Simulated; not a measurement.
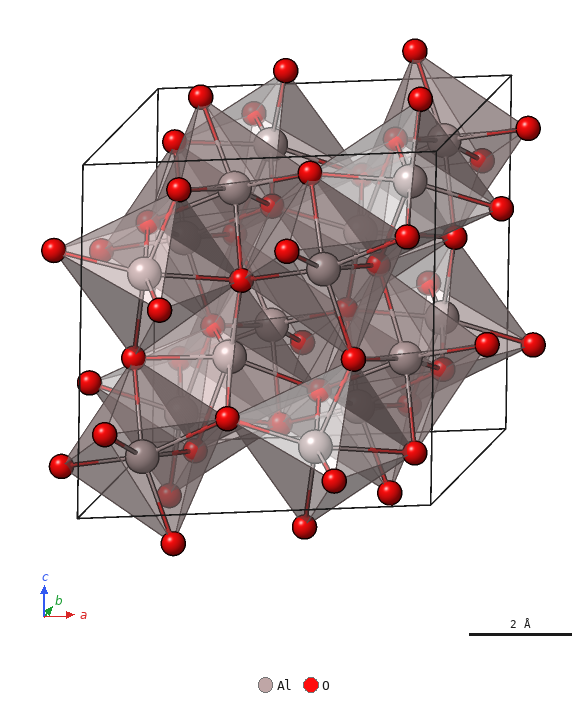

**Figure 1.** The starting structure (polyhedral view of the cell of the calculation, seen slightly off an axis; polyhedra are completed across the faces of the cell).

# Geometry relaxation, with input and output: Al2O3 (part 1 of 2)

Al2O3 (P1, 40 atoms in the cell), computed with DFT PBE, scalar-relativistic, plane waves, PAW, no spin polarisation.

The structure derives from a Materials Project entry. It belongs to a series of runs on one base structure; here: the perfect supercell shaken and relaxed.

Input file:
```yaml
crystal:
  lattice:
    - [-4.8085976127, -2.7762451261, 4.374911747]
    - [4.8085976127, -2.7762451261, 4.374911747]
    - [0.0, 5.5524902522, 4.374911747]
  atoms:
    - { symbol: Al, position: [0.1506082797, 0.1436960372, 0.1385437058] }
    - { symbol: Al, position: [0.6541918849, 0.6452311839, 0.1524905416] }
    - { symbol: Al, position: [0.6558044575, 0.1428826433, 0.6493451356] }
    - { symbol: Al, position: [0.1527092556, 0.6512709423, 0.647470899] }
    - { symbol: Al, position: [0.3468857702, 0.3669744605, 0.3652418132] }
    - { symbol: Al, position: [0.8452997602, 0.851283264, 0.3525263292] }
    - { symbol: Al, position: [0.854671416, 0.3463456026, 0.8467506237] }
    - { symbol: Al, position: [0.3529303342, 0.8487088896, 0.8612934677] }
    - { symbol: Al, position: [0.6541118637, 0.6456122161, 0.6459776967] }
    - { symbol: Al, position: [0.1487397046, 0.143121599, 0.655650954] }
    - { symbol: Al, position: [0.1521787343, 0.6551257876, 0.1507487309] }
    - { symbol: Al, position: [0.6398354849, 0.1481360497, 0.1468382604] }
    - { symbol: Al, position: [0.8416543796, 0.8587366081, 0.8517710376] }
    - { symbol: Al, position: [0.3587570489, 0.3392133819, 0.847525776] }
    - { symbol: Al, position: [0.3641472854, 0.8452603288, 0.3511037352] }
    - { symbol: Al, position: [0.8470016401, 0.3553793558, 0.3440138042] }
    - { symbol: O, position: [0.4130334686, 0.5955905658, 0.7393009942] }
    - { symbol: O, position: [0.9013800418, 0.0945547973, 0.741414214] }
    - { symbol: O, position: [0.9045063299, 0.5912446729, 0.2596134606] }
    - { symbol: O, position: [0.4001000252, 0.0970228129, 0.2459269388] }
    - { symbol: O, position: [0.402545784, 0.2441041343, 0.6056509538] }
    - { symbol: O, position: [0.898513999, 0.753425663, 0.5984822465] }
    - { symbol: O, position: [0.8998668977, 0.2513366506, 0.097016539] }
    - { symbol: O, position: [0.4134972246, 0.747278872, 0.0894335981] }
    - { symbol: O, position: [0.5933687021, 0.7557424224, 0.4050527524] }
    - { symbol: O, position: [0.1001265573, 0.2491790485, 0.3961050859] }
    - { symbol: O, position: [0.1012564551, 0.7534462627, 0.8986080922] }
    - { symbol: O, position: [0.5921701825, 0.2453807206, 0.900612663] }
    - { symbol: O, position: [0.7558892917, 0.4045701469, 0.6015714612] }
    - { symbol: O, position: [0.245290152, 0.8944212896, 0.6026367637] }
    - { symbol: O, position: [0.245605636, 0.4044849479, 0.0952187256] }
    - { symbol: O, position: [0.7457009052, 0.9036385976, 0.098354581] }
    - { symbol: O, position: [0.2478608, 0.6066431604, 0.4046268613] }
    - { symbol: O, position: [0.7534468127, 0.100960505, 0.3996346438] }
    - { symbol: O, position: [0.7579089937, 0.5997251386, 0.9142480938] }
    - { symbol: O, position: [0.2495962602, 0.1097831041, 0.896117377] }
    - { symbol: O, position: [0.5956393039, 0.4002622977, 0.2530436085] }
    - { symbol: O, position: [0.0947697388, 0.8985639253, 0.2553076575] }
    - { symbol: O, position: [0.1020207202, 0.4058892929, 0.7462361573] }
    - { symbol: O, position: [0.6015745502, 0.9033465914, 0.7533657517] }
basis:
  ecutwfc: 420
  xc_grid: 2
kpoints:
  mp_grid: { grid: [2, 2, 2], shift: [0.5, 0.5, 0.5] }
hamiltonian:
  xc: pbe
scf:
  occupations: { method: gaussian, width: 0.02 }
output:
  forces: true
  stress: false
  eigenvalues: true
relax:
  adjacent_minimum: "off"
  f_tol: 0.03
  max_steps: 25
```

Hardware: 8 threads of Arm Neoverse V2, 24 GiB of memory available, shared host.

Command:
```bash
dft run input.yaml --threads 8 --pin off --max-ram 16384MiB --backend cpu --events-out ev --progress --plain --runs-dir out
```

What the program printed:
```
Engine: dft, aarch64-unknown-linux-gnu
Pseudopotentials: kind: paw
Pseudopotential: Al, paw, valence charge 3, recommended cutoff 420 eV (normal), Al.paw
Pseudopotential: O, paw, valence charge 6, recommended cutoff 420 eV (normal), O.paw
Functional definition: PBE
  parameter kappa = 0.804
  parameter beta = 0.06672455060314922
  exchange = pbe_x(kappa = kappa, mu = beta*pi^2/3)
  correlation = pbe_c(beta = beta)
Crystal: 40 atoms, lattice volume = 350.426 Å³
Basis set: ecut = 420 eV, 6831 PW (Γ), exchange–correlation on 96×96×96 points (8 copies of the dense FFT grid, shifted against one another)
Bands: 136, of which v1, the nominal top of the filled ones, is band 96 counted from 1 (95 counted from 0)
Symmetry: 1 space group operations
Space group: P1 (ITA 1), of the structure as read, at distance tolerance 7.1e-5 Å
k-points: 4 of 8 (time reversal used)
Non-local potential: Al, projectors of the file, l = 0: 2, l = 1: 2, l = 2: 1
Non-local potential: O, projectors of the file, l = 0: 2, l = 1: 2, l = 2: 1
PAW form: soft (Blöchl's): semilocal exchange-correlation on the pseudo side does not see the compensation charge
PAW one-centre angular grid: Al, 110 points (default); XC on 64 Gauss nodes
PAW one-centre angular grid: O, 110 points (default); XC on 64 Gauss nodes
Initial density: superposition of atomic densities (neutral atoms: chi_scale 0, normalization atom), corrected by the library's trained network
Initial wavefunctions: pseudopotential atomic-orbital guess
Functional: x = pbe(κ = 0.804, μ = 0.2195149727645171), c = pbe(β = 0.06672455060314922)
SCF iter   1: F=—  HF=-22276.807569 eV  |F-HF|=—  |Δ(HF+E_count)|=         —  Δρ=1.74e-3  dr2=6.28e-3  ethr=1.77e-3  ⟨swp⟩=7.0  Hψ=2594  notcnv=0  defer=59
preconditioner: auto → Resta (q_TF=auto, 2.468 Å⁻¹)  ε∞=3.6  [insulator: Δε(μ)=6.620 eV  Ē_g=17.166 eV  σ=0.020 eV  W_gap=1.00  n_scr=86 (ndim 8)  ℏωp=27.5 eV  f_vac=0.000  D(μ)=0.00/eV (n_scr^D=0)  ε∞_Penn≈3.6]
SCF iter   2: F=—  HF=-22276.813275 eV  |F-HF|=—  |Δ(HF+E_count)|=   5.71e-3  Δρ=9.13e-4  dr2=1.47e-3  ethr=3.27e-6  ⟨swp⟩=2.0  Hψ=1033  notcnv=0  defer=139
SCF iter   3: F=—  HF=-22276.815681 eV  |F-HF|=—  |Δ(HF+E_count)|=   2.41e-3  Δρ=2.75e-4  dr2=2.03e-4  ethr=7.65e-7  ⟨swp⟩=2.0  Hψ=708  notcnv=0  defer=139
SCF iter   4: F=—  HF=-22276.815783 eV  |F-HF|=—  |Δ(HF+E_count)|=   1.01e-4  Δρ=8.18e-5  dr2=1.51e-5  ethr=1.06e-7  ⟨swp⟩=2.0  Hψ=714  notcnv=0  defer=139
iter 5 did not close the SCF: its close was put off for the readings that it lacked (scf_convergence_deferred on its scf_iter line)
SCF iter   5: F=-22276.815788 eV  HF=-22276.815787 eV  |F-HF|=7.52e-7  |Δ(HF+E_count)|=   4.93e-6  Δρ=2.56e-5  dr2=1.54e-6  ethr=7.86e-9  ⟨swp⟩=2.0  Hψ=712  notcnv=0  defer=139
SCF iter   6: F=-22276.815788 eV  HF=-22276.815789 eV  |F-HF|=5.85e-8  |Δ(HF+E_count)|=   1.12e-6  Δρ=7.92e-6  dr2=1.49e-7  ethr=8.00e-10  ⟨swp⟩=13.2  Hψ=3282  notcnv=0
SCF 1 converged in 6 iterations: F = -22276.815788 eV  dr2 = 1.49e-7
  greatest PAW one-centre occupation: 0.862 electrons in one spin orbital (limit 2), on the O atom at site 35 (counted from 0), in its partial waves of l = 0
relax step   1: F+E_penalty+E_count = -22276.81578849 eV  Δ(F+E_penalty+E_count) = +0.000e0 eV  max|allowed force component| = 2.642e0 eV/Å  Δτ_max = 0.0000 Å  (6 SCF iters, dr2 threshold 2.25e-5 eV, accepted)
Initial density: handed on by an earlier stage of this run
Initial wavefunctions: those handed on with the density
iter 1 solved again at ethr=6.21e-5 eV; its pass at ethr=3.10e-3 eV (dr2=1.19e-1 eV) is discarded
SCF iter   1: F=—  HF=-22277.857066 eV  |F-HF|=—  |Δ(HF+E_count)|=         —  Δρ=5.87e-3  dr2=1.21e-1  ethr=6.21e-5  ⟨swp⟩=2.0  Hψ=1722  notcnv=0  defer=140
preconditioner: auto → Resta (q_TF=auto, 2.468 Å⁻¹)  ε∞=3.5  [insulator: Δε(μ)=6.853 eV  Ē_g=17.235 eV  σ=0.020 eV  W_gap=1.00  n_scr=86 (ndim 8)  ℏωp=27.5 eV  f_vac=0.000  D(μ)=0.00/eV (n_scr^D=0)  ε∞_Penn≈3.5]
SCF iter   2: F=—  HF=-22277.825648 eV  |F-HF|=—  |Δ(HF+E_count)|=   3.14e-2  Δρ=2.90e-3  dr2=3.19e-2  ethr=6.21e-5  ⟨swp⟩=3.0  Hψ=712  notcnv=0  defer=140
SCF iter   3: F=—  HF=-22277.816852 eV  |F-HF|=—  |Δ(HF+E_count)|=   8.80e-3  Δρ=1.08e-3  dr2=2.98e-3  ethr=1.66e-5  ⟨swp⟩=3.0  Hψ=727  notcnv=0  defer=140
SCF iter   4: F=—  HF=-22277.816194 eV  |F-HF|=—  |Δ(HF+E_count)|=   6.58e-4  Δρ=2.61e-4  dr2=2.34e-4  ethr=1.55e-6  ⟨swp⟩=2.0  Hψ=821  notcnv=0  defer=140
SCF iter   5: F=-22277.816180 eV  HF=-22277.816181 eV  |F-HF|=1.38e-6  |Δ(HF+E_count)|=   1.28e-5  Δρ=5.44e-5  dr2=1.06e-5  ethr=5.21e-8  ⟨swp⟩=14.5  Hψ=3210  notcnv=0
SCF 2 converged in 5 iterations: F = -22277.816180 eV  dr2 = 1.06e-5
  greatest PAW one-centre occupation: 0.860 electrons in one spin orbital (limit 2), on the O atom at site 35 (counted from 0), in its partial waves of l = 0
relax step   2: F+E_penalty+E_count = -22277.81617984 eV  Δ(F+E_penalty+E_count) = -1.000e0 eV  max|allowed force component| = 1.653e0 eV/Å  Δτ_max = 0.0620 Å  (5 SCF iters, dr2 threshold 1.00e-4 eV, accepted)
SCF iter   1: F=—  HF=-22278.522652 eV  |F-HF|=—  |Δ(HF+E_count)|=         —  Δρ=8.58e-3  dr2=2.46e-1  ethr=1.05e-3  ⟨swp⟩=4.0  Hψ=1281  notcnv=0  defer=140
preconditioner: auto → Resta (q_TF=auto, 2.468 Å⁻¹)  ε∞=3.5  [insulator: Δε(μ)=6.939 eV  Ē_g=17.232 eV  σ=0.020 eV  W_gap=1.00  n_scr=86 (ndim 8)  ℏωp=27.5 eV  f_vac=0.000  D(μ)=0.00/eV (n_scr^D=0)  ε∞_Penn≈3.5]
SCF iter   2: F=—  HF=-22278.452240 eV  |F-HF|=—  |Δ(HF+E_count)|=   7.04e-2  Δρ=4.29e-3  dr2=6.41e-2  ethr=1.28e-4  ⟨swp⟩=2.0  Hψ=648  notcnv=0  defer=140
SCF iter   3: F=—  HF=-22278.434685 eV  |F-HF|=—  |Δ(HF+E_count)|=   1.76e-2  Δρ=1.68e-3  dr2=6.42e-3  ethr=3.34e-5  ⟨swp⟩=3.0  Hψ=728  notcnv=0  defer=140
SCF iter   4: F=—  HF=-22278.433343 eV  |F-HF|=—  |Δ(HF+E_count)|=   1.34e-3  Δρ=4.23e-4  dr2=4.56e-4  ethr=3.34e-6  ⟨swp⟩=2.0  Hψ=742  notcnv=0  defer=140
SCF iter   5: F=-22278.433352 eV  HF=-22278.433362 eV  |F-HF|=1.02e-5  |Δ(HF+E_count)|=   1.92e-5  Δρ=9.15e-5  dr2=2.50e-5  ethr=5.21e-8  ⟨swp⟩=15.2  Hψ=3599  notcnv=0
SCF 3 converged in 5 iterations: F = -22278.433352 eV  dr2 = 2.50e-5
  greatest PAW one-centre occupation: 0.858 electrons in one spin orbital (limit 2), on the O atom at site 34 (counted from 0), in its partial waves of l = 0
relax step   3: F+E_penalty+E_count = -22278.43335220 eV  Δ(F+E_penalty+E_count) = -6.172e-1 eV  max|allowed force component| = 4.147e-2 eV/Å  Δτ_max = 0.0904 Å  (5 SCF iters, dr2 threshold 1.00e-4 eV, accepted)
iter 1 solved again at ethr=1.30e-8 eV; its pass at ethr=3.10e-3 eV (dr2=2.50e-5 eV) is discarded
SCF iter   1: F=—  HF=-22278.433995 eV  |F-HF|=—  |Δ(HF+E_count)|=         —  Δρ=9.16e-5  dr2=2.50e-5  ethr=1.30e-8  ⟨swp⟩=1.0  Hψ=1288  notcnv=0
preconditioner: auto → Resta (q_TF=auto, 2.468 Å⁻¹)  ε∞=3.5  [insulator: Δε(μ)=6.948 eV  Ē_g=17.228 eV  σ=0.020 eV  W_gap=1.00  n_scr=86 (ndim 8)  ℏωp=27.5 eV  f_vac=0.000  D(μ)=0.00/eV (n_scr^D=0)  ε∞_Penn≈3.5]
SCF iter   2: F=—  HF=-22278.433361 eV  |F-HF|=—  |Δ(HF+E_count)|=   6.35e-4  Δρ=3.60e-5  dr2=5.68e-6  ethr=1.30e-8  ⟨swp⟩=2.8  Hψ=695  notcnv=0
SCF iter   3: F=—  HF=-22278.433362 eV  |F-HF|=—  |Δ(HF+E_count)|=   8.06e-7  Δρ=2.12e-5  dr2=2.08e-6  ethr=2.96e-9  ⟨swp⟩=2.0  Hψ=708  notcnv=0
SCF iter   4: F=-22278.433362 eV  HF=-22278.433362 eV  |F-HF|=1.01e-8  |Δ(HF+E_count)|=   6.13e-7  Δρ=3.50e-6  dr2=2.88e-8  ethr=5.21e-11  ⟨swp⟩=6.0  Hψ=2547  notcnv=0
SCF 4 converged in 4 iterations: F = -22278.433362 eV  dr2 = 2.88e-8
relax step   4: F+E_penalty+E_count = -22278.43336211 eV  Δ(F+E_penalty+E_count) = -9.909e-6 eV  max|allowed force component| = 4.201e-2 eV/Å  Δτ_max = 0.0000 Å  (4 SCF iters, accepted)
SCF iter   1: F=—  HF=-22278.434328 eV  |F-HF|=—  |Δ(HF+E_count)|=         —  Δρ=3.22e-4  dr2=3.18e-4  ethr=2.41e-6  ⟨swp⟩=2.0  Hψ=1060  notcnv=0  defer=140
preconditioner: auto → Resta (q_TF=auto, 2.468 Å⁻¹)  ε∞=3.5  [insulator: Δε(μ)=6.949 eV  Ē_g=17.228 eV  σ=0.020 eV  W_gap=1.00  n_scr=86 (ndim 8)  ℏωp=27.5 eV  f_vac=0.000  D(μ)=0.00/eV (n_scr^D=0)  ε∞_Penn≈3.5]
SCF iter   2: F=—  HF=-22278.434244 eV  |F-HF|=—  |Δ(HF+E_count)|=   8.40e-5  Δρ=1.73e-4  dr2=9.11e-5  ethr=1.66e-7  ⟨swp⟩=1.0  Hψ=628  notcnv=0  defer=140
SCF iter   3: F=—  HF=-22278.434031 eV  |F-HF|=—  |Δ(HF+E_count)|=   2.13e-4  Δρ=5.59e-5  dr2=7.42e-6  ethr=4.75e-8  ⟨swp⟩=2.0  Hψ=692  notcnv=0  defer=140
SCF iter   4: F=—  HF=-22278.434030 eV  |F-HF|=—  |Δ(HF+E_count)|=   1.55e-6  Δρ=1.60e-5  dr2=5.09e-7  ethr=3.86e-9  ⟨swp⟩=2.0  Hψ=732  notcnv=0  defer=140
SCF iter   5: F=-22278.434030 eV  HF=-22278.434030 eV  |F-HF|=4.66e-9  |Δ(HF+E_count)|=   5.25e-8  Δρ=2.79e-6  dr2=2.24e-8  ethr=5.21e-11  ⟨swp⟩=12.5  Hψ=2674  notcnv=0
SCF 5 converged in 5 iterations: F = -22278.434030 eV  dr2 = 2.24e-8
  greatest PAW one-centre occupation: 0.858 electrons in one spin orbital (limit 2), on the O atom at site 32 (counted from 0), in its partial waves of l = 0
relax step   5: F+E_penalty+E_count = -22278.43402958 eV  Δ(F+E_penalty+E_count) = -6.675e-4 eV  max|allowed force component| = 1.697e-3 eV/Å  Δτ_max = 0.0034 Å  (5 SCF iters, accepted)
```

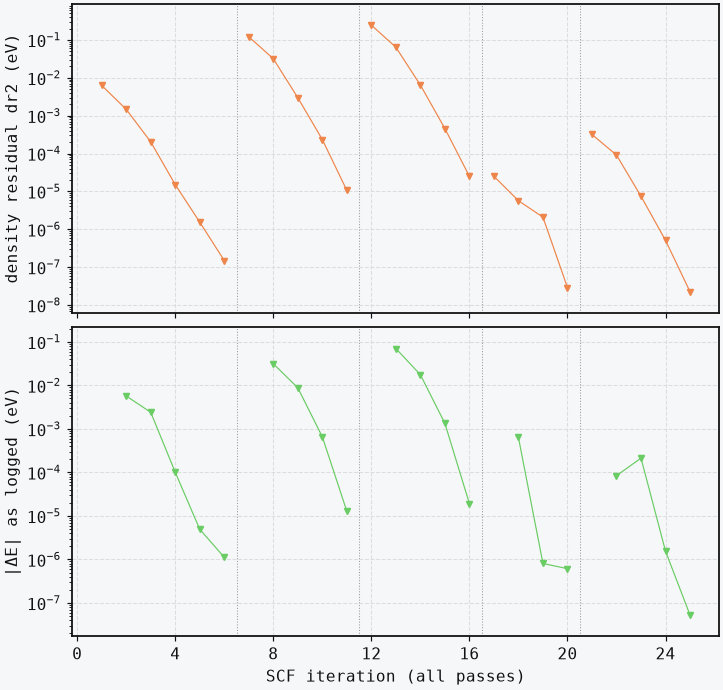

**Figure 2.** Convergence of the self-consistent field: density residual dr2 and size of the energy change against the SCF iteration. The dotted lines part the SCF passes of the relaxation: geometry steps, rejected trials and re-solves on a re-selected basis. The 5 passes take 4 to 6 iterations each, 25 in all.

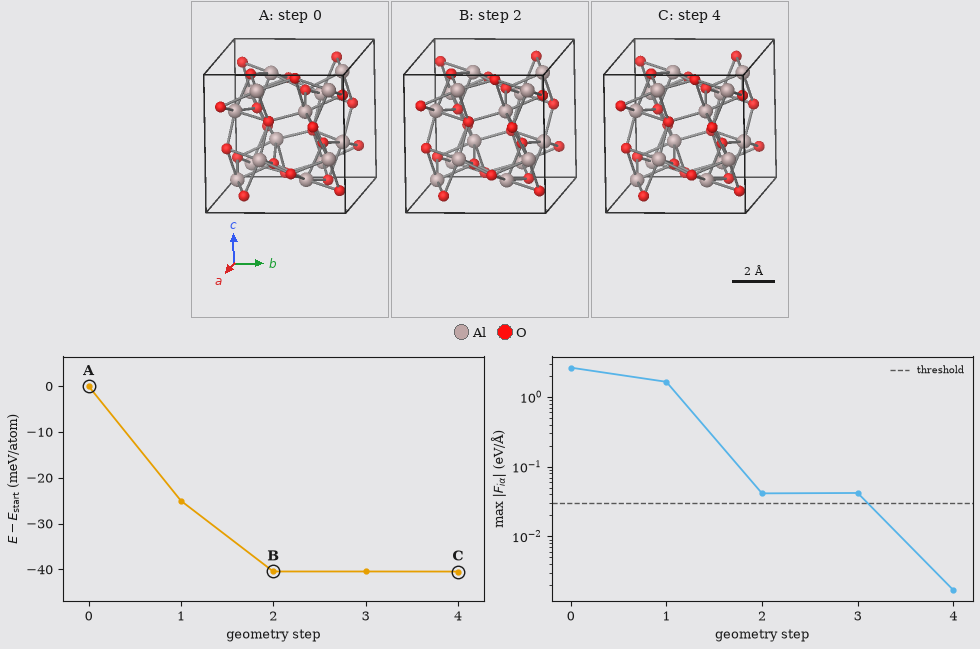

**Figure 3.** Frames of the relaxation (ball-and-stick view of the cell of the calculation, seen slightly off an axis) above the curves, on which the letters mark them (the first geometry is step 0 here and step 1 in the log).

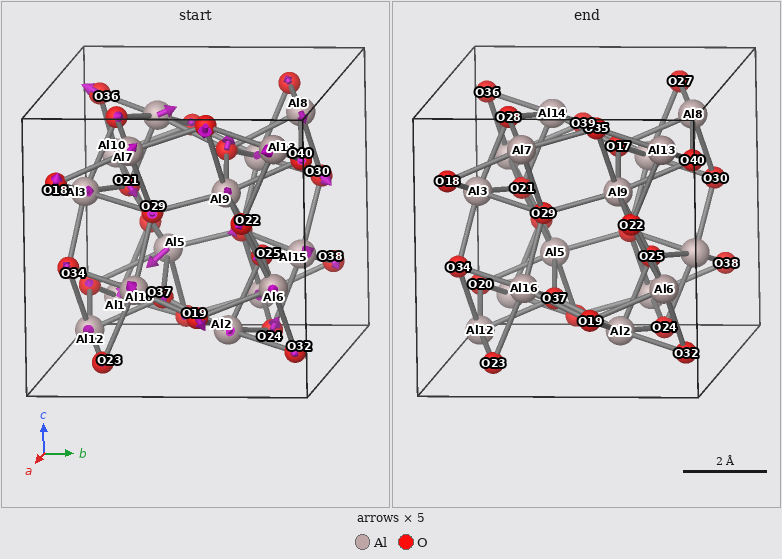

**Figure 4.** Before (left) and after (right) the relaxation, at one scale (ball-and-stick view of the cell of the calculation, seen slightly off an axis). The pink arrows give the displacements, magnified 5 times. The atom that moves furthest is Al5 (0.15 Å). By element the largest moves are Al 0.15 Å, O 0.10 Å. The lattice vectors keep their values. Among the contacts that change: Al5–O20 2.140 → 1.991 Å, Al14–O36 1.846 → 1.991 Å, Al15–O25 1.753 → 1.874 Å, Al10–O36 1.884 → 1.991 Å. Among the angles that change: O26–Al5–O37 154.5° → 164.2°, Al1–O36–Al8 113.0° → 120.4°, O36–Al1–O38 107.6° → 101.2°. The space group (tolerance 0.01 Å) goes from P1 (No. 1) to R-3c (No. 167). The energy falls by 40.5 meV per atom in 4 geometry steps. The largest force component goes from 2.6 to 0.0017 eV/Å. (Atoms are counted from 1 in the order of the input.)

```
SCF converged after 5 iterations
Free energy (F): -22278.434030 eV
Harris-Foulkes:  -22278.434030 eV  (|F-HF|=4.66e-9)
Internal energy: -22278.434030 eV  (E = F + TS)
E sigma→0 (E₀):  -22278.434030 eV
Fermi energy:    10.736943 eV
--- Per-component energies (eV) ---
  E_band       = 211.713453
  E_kinetic    = 4713.421643
  E_local      = -8033.864562  (includes V_loc(G=0)·N_el)
  E_nonlocal   = 1293.489827
  E_hartree    = 2975.232255
  E_xc         = -2449.195748
  E_vxc        = -2781.594050  (∫ρ·V_xc dr)
  E_paw        = -11283.892675  (= ΣΔE_a)
  E_vpaw       = -930.261210  (= ΣTr[D̂ρ^β])
  E_aug_tail   = 0.060569  (compensation charges beyond the density's cutoff)
  E_ewald      = -9493.685339
  E_smearing   = -0.000000  (= −TS)
  E_closure    = -0.000000  (closes the sum)
  Σ components = -22278.434030   (vs F -22278.434030, Δ=0.00e0)
```

The PBE relaxation behind this (40 atoms in its input) took 20 s of wall time on 8 threads of Arm Neoverse V2. The machine was shared with other jobs. The program was a development build.
